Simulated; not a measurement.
## CuI: single-point calculation

CuI (4 atoms in the cell), computed with DFT PBE+D3(BJ), scalar-relativistic, plane waves, PAW, no spin polarisation.

The structure derives from a Materials Project entry. It belongs to a series of runs on one base structure; here: all atoms moved at random, sigma 0.25 A a component. Figures and captions count atoms from 1; the log counts them from 0 in places.

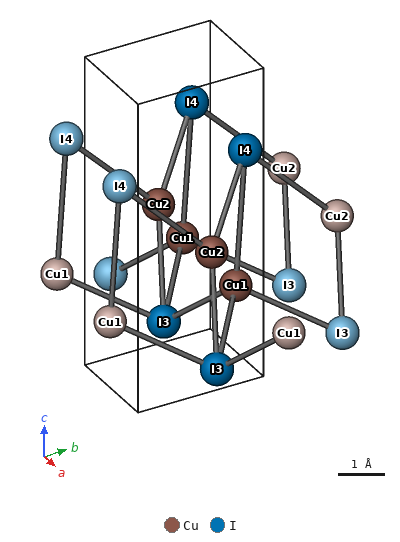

Figure 1. The structure as given in the input (ball-and-stick view of the cell of the calculation, set on other vectors, repeated 2 × 1 × 1, seen slightly off an axis; neighbours outside the cell are drawn fainter; atoms are numbered from 1 in the order of the input).

### The input
```yaml
crystal:
  lattice:
    - [4.0724411125, 0.0, 0.0]
    - [-2.0362205563, 3.5268374589, 0.0]
    - [0.0, 0.0, 7.1067826816]
  atoms:
    - { symbol: Cu, position: [0.6636889685, 0.353229787, 0.6153225071] }
    - { symbol: Cu, position: [0.2461612827, 0.660898516, 0.4288022658] }
    - { symbol: I, position: [0.3483036658, 0.6619760275, 0.7926030921] }
    - { symbol: I, position: [0.741846083, 0.3238956695, 0.163272135] }
basis:
  ecutwfc: 420
kpoints:
  mp_grid: { grid: [6, 6, 4] }
hamiltonian:
  xc: pbe
  dispersion: d3bj
scf:
  occupations: { method: gaussian, width: 0.05 }
output:
  forces: true
  stress: true
  eigenvalues: true
```

Machine: 1 thread of Intel Xeon @ 2.50GHz (Skylake/Cascade Lake), 189 GiB of memory available, shared host.

Command:
```bash
dft run input.yaml --threads 1 --pin off --max-ram 2560MiB --backend cpu --events-out ev --progress --plain --runs-dir out
```

### Output
```
Engine: dft, x86_64-unknown-linux-gnu
Pseudopotentials: kind: paw
Pseudopotential: Cu, paw, valence charge 19, recommended cutoff 420 eV (normal), Cu.paw
Pseudopotential: I, paw, valence charge 17, recommended cutoff 420 eV (normal), I.paw
Functional definition: PBE
  parameter kappa = 0.804
  parameter beta = 0.06672455060314922
  exchange = pbe_x(kappa = kappa, mu = beta*pi^2/3)
  correlation = pbe_c(beta = beta)
Crystal: 4 atoms, lattice volume = 102.074 Å³
Basis set: ecut = 420 eV, 1979 PW (Γ), exchange–correlation on 60×60×96 points (8 copies of the dense FFT grid, shifted against one another)
Bands: 44, of which v1, the nominal top of the filled ones, is band 36 counted from 1 (35 counted from 0)
Symmetry: 1 space group operations
Space group: P1 (ITA 1), of the structure as read, at distance tolerance 4.7e-5 Å
k-points: 76 of 144 (time reversal used)
Non-local potential: Cu, projectors of the file, l = 0: 3, l = 1: 2, l = 2: 3, l = 3: 1
Non-local potential: I, projectors of the file, l = 0: 2, l = 1: 2, l = 2: 2, l = 3: 2
PAW form: soft (Blöchl's): semilocal exchange-correlation on the pseudo side does not see the compensation charge
PAW one-centre angular grid: Cu, 590 points (default); XC on 64 Gauss nodes
PAW one-centre angular grid: I, 590 points (default); XC on 64 Gauss nodes
Initial density: superposition of atomic densities (neutral atoms: chi_scale 0, normalization atom), corrected by the library's trained network
Initial wavefunctions: pseudopotential atomic-orbital guess
Functional: x = pbe(κ = 0.804, μ = 0.2195149727645171), c = pbe(β = 0.06672455060314922)
SCF iter   1: F=—  HF=-28277.322800 eV  |F-HF|=—  |Δ(HF+E_count)|=         —  Δρ=1.88e-3  dr2=3.49e-3  ethr=1.77e-3  ⟨swp⟩=7.7  Hψ=14794  notcnv=0  defer=53
preconditioner: auto → Resta (q_TF=auto, 2.574 Å⁻¹)  ε∞=6.9  [insulator: Δε(μ)=0.911 eV  Ē_g=9.052 eV  σ=0.050 eV  W_gap=1.00  n_scr=34 (ndim 8)  ℏωp=22.1 eV  f_vac=0.079  D(μ)=0.00/eV (n_scr^D=0)  ε∞_Penn≈6.9]
SCF iter   2: F=—  HF=-28277.323105 eV  |F-HF|=—  |Δ(HF+E_count)|=   3.05e-4  Δρ=1.38e-3  dr2=1.60e-3  ethr=4.85e-6  ⟨swp⟩=2.0  Hψ=6120  notcnv=0  defer=125
SCF iter   3: F=—  HF=-28277.323211 eV  |F-HF|=—  |Δ(HF+E_count)|=   1.05e-4  Δρ=1.19e-3  dr2=1.10e-3  ethr=2.23e-6  ⟨swp⟩=2.0  Hψ=5631  notcnv=0  defer=55
automatic band count: iteration 3 solves 43 bands in place of 44: the levels show a gap, and the empty bands left out lie too high to hold charge; the band table lists the bands solved (type scf.n_extra_bands for more)
SCF iter   4: F=—  HF=-28277.323110 eV  |F-HF|=—  |Δ(HF+E_count)|=   1.01e-4  Δρ=1.88e-4  dr2=4.38e-5  ethr=1.53e-6  ⟨swp⟩=2.0  Hψ=4342  notcnv=0  defer=55
SCF iter   5: F=—  HF=-28277.323129 eV  |F-HF|=—  |Δ(HF+E_count)|=   1.82e-5  Δρ=1.06e-4  dr2=1.33e-5  ethr=6.08e-8  ⟨swp⟩=2.0  Hψ=4613  notcnv=0  defer=55
SCF iter   6: F=—  HF=-28277.323139 eV  |F-HF|=—  |Δ(HF+E_count)|=   1.04e-5  Δρ=3.42e-5  dr2=1.33e-6  ethr=1.84e-8  ⟨swp⟩=2.0  Hψ=4486  notcnv=0  defer=55
SCF iter   7: F=—  HF=-28277.323141 eV  |F-HF|=—  |Δ(HF+E_count)|=   2.29e-6  Δρ=8.67e-5  dr2=4.98e-6  ethr=1.85e-9  ⟨swp⟩=2.0  Hψ=5862  notcnv=0  defer=55  recentre
SCF iter   8: F=—  HF=-28277.323140 eV  |F-HF|=—  |Δ(HF+E_count)|=   8.85e-7  Δρ=1.92e-5  dr2=2.87e-7  ethr=1.85e-9  ⟨swp⟩=2.0  Hψ=5862  notcnv=0  defer=55
SCF iter   9: F=-28277.323140 eV  HF=-28277.323140 eV  |F-HF|=1.17e-8  |Δ(HF+E_count)|=   1.09e-7  Δρ=4.64e-6  dr2=1.81e-8  ethr=1.39e-10  ⟨swp⟩=10.6  Hψ=14236  notcnv=0
SCF 1 converged in 9 iterations: F = -28277.323140 eV  dr2 = 1.81e-8
  greatest PAW one-centre occupation: 1.000 electrons in one spin orbital (limit 2), on the Cu atom at site 0 (counted from 0), in its partial waves of l = 0
SCF converged after 9 iterations
Free energy (F): -28277.323140 eV
Harris-Foulkes:  -28277.323140 eV  (|F-HF|=1.17e-8)
Internal energy: -28277.323140 eV  (E = F + TS)
E sigma→0 (E₀):  -28277.323140 eV
Fermi energy:    9.418526 eV
--- Per-component energies (eV) ---
  E_band       = -1660.952191
  E_kinetic    = 978.390988
  E_local      = -15369.318205  (includes V_loc(G=0)·N_el)
  E_nonlocal   = 620.517318
  E_hartree    = 7182.777920
  E_xc         = -431.263795
  E_vxc        = -482.996611  (∫ρ·V_xc dr)
  E_paw        = -12977.893871  (= ΣΔE_a)
  E_vpaw       = -1773.108498  (= ΣTr[D̂ρ^β])
  E_aug_tail   = 0.000533  (compensation charges beyond the density's cutoff)
  E_ewald      = -8279.026267
  E_disp       = -1.507762  (pairwise vdW)
  E_smearing   = -0.000000  (= −TS)
  E_closure    = 0.000000  (closes the sum)
  Σ components = -28277.323140   (vs F -28277.323140, Δ=0.00e0)
--- Forces (eV/Å), atoms counted from 1 ---
  atom   1  Cu     0.01745048    -0.36375329    -0.35038829
  atom   2  Cu     0.21640388     0.20125427    -0.40951898
  atom   3  I     -0.15264808     0.24400343    -1.31578491
  atom   4  I     -0.08121448    -0.08151294     2.07569994
  max |Σ_I F_I| component: 8.52e-6 eV/Å
--- Stress (GPa, compression-positive) ---
        0.589406      -0.075822      -1.634584
       -0.075822      -1.216104       0.046187
       -1.634586       0.046187      -3.894541
  P = ⅓ Tr σ = -1.5071 GPa (-15.071 kbar)
--- Band table (eV; the first three rows and the last of 76) ---
  k-point 0: bands = ["-102.6686", "-102.6509", "-60.1637", "-60.0966", "-60.0674", "-60.0443", "-60.0316", "-59.9833", "-36.8146", "-36.7955", "-36.7756", "-36.7082", "-36.7076", "-35.8009", "-35.7828", "-35.7348", "-35.6463", "-35.6423", "-5.1261", "-3.5129", "2.8941", "5.3913", "5.5829", "5.9687", "6.4391", "6.5973", "6.6281", "7.0829", "7.3065", "7.4173", "7.5082", "7.9249", "8.1964", "8.4915", "8.6815", "8.9614", "9.8750", "12.3416", "14.1747", "14.7188", "15.2276", "15.9768", "16.3566"]
  k-point 1: bands = ["-102.6686", "-102.6509", "-60.1637", "-60.0966", "-60.0674", "-60.0443", "-60.0316", "-59.9833", "-36.8146", "-36.7955", "-36.7756", "-36.7082", "-36.7076", "-35.8009", "-35.7828", "-35.7348", "-35.6463", "-35.6423", "-5.0958", "-3.5797", "3.2450", "5.3462", "5.4966", "5.6441", "6.4397", "6.5870", "6.6323", "7.1072", "7.3247", "7.3928", "7.4999", "7.5872", "8.2533", "8.4414", "8.7075", "8.8922", "10.6666", "12.3522", "13.7657", "14.4912", "15.0273", "15.7982", "16.7192"]
  k-point 2: bands = ["-102.6686", "-102.6509", "-60.1637", "-60.0966", "-60.0674", "-60.0443", "-60.0316", "-59.9833", "-36.8146", "-36.7955", "-36.7756", "-36.7082", "-36.7076", "-35.8009", "-35.7828", "-35.7348", "-35.6463", "-35.6423", "-5.0634", "-3.6477", "3.8529", "4.7516", "5.4135", "5.5529", "6.4644", "6.5788", "6.6358", "7.1388", "7.3288", "7.3680", "7.4607", "7.5061", "8.3066", "8.3998", "8.7277", "8.7806", "11.5661", "12.1068", "13.4382", "14.3683", "14.8857", "15.6379", "16.8457"]
  k-point 75: bands = ["-102.6686", "-102.6510", "-60.1640", "-60.0969", "-60.0664", "-60.0462", "-60.0306", "-59.9831", "-36.8140", "-36.7959", "-36.7757", "-36.7083", "-36.7065", "-35.8005", "-35.7828", "-35.7351", "-35.6453", "-35.6419", "-4.4410", "-3.2162", "3.0780", "4.1659", "5.3908", "5.6312", "5.9621", "6.3737", "6.7666", "6.8873", "6.9574", "6.9798", "7.3946", "7.4737", "7.5383", "7.7413", "8.0540", "8.1256", "10.5356", "11.4794", "12.7406", "13.2439", "14.9957", "15.9534", "17.1701"]
```

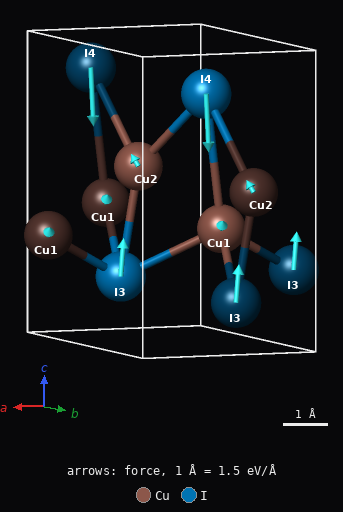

Figure 2. Forces on the atoms as teal arrows (ball-and-stick view of the cell of the calculation, set on other vectors, seen at an oblique angle; neighbours outside the cell are drawn fainter; atoms are numbered from 1 in the order of the input). The largest act on I4 (2.08 eV/Å); I3 (1.35 eV/Å). The geometry is not a stationary point of this energy.

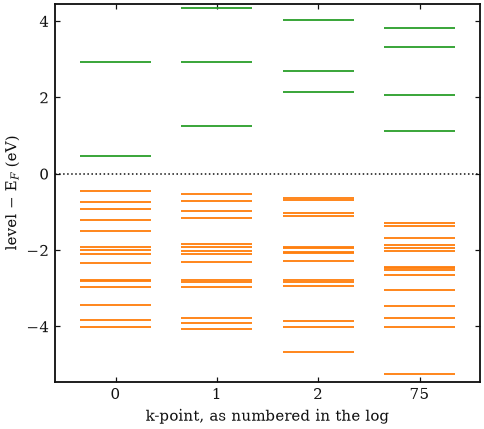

Figure 3. Kohn–Sham levels near the Fermi level (dotted) at the few k-points that the log prints; levels within 0.02 eV of each other stand side by side. Among these points the highest filled and lowest empty levels are 0.91 eV apart, which is the gap on the mesh.

### Results in brief

```tsv
quantity	value
outcome	converged
space group (tolerance 0.01 Å)	P1 (1)
electrons treated	72
free energy	−28277.3231 eV
Fermi energy	9.419 eV
gap on the k-point mesh	0.91 eV
pressure	−1.51 GPa
largest force (length of the vector)	2.079 eV/Å
wall time	57 s
peak memory	0.52 GiB
```
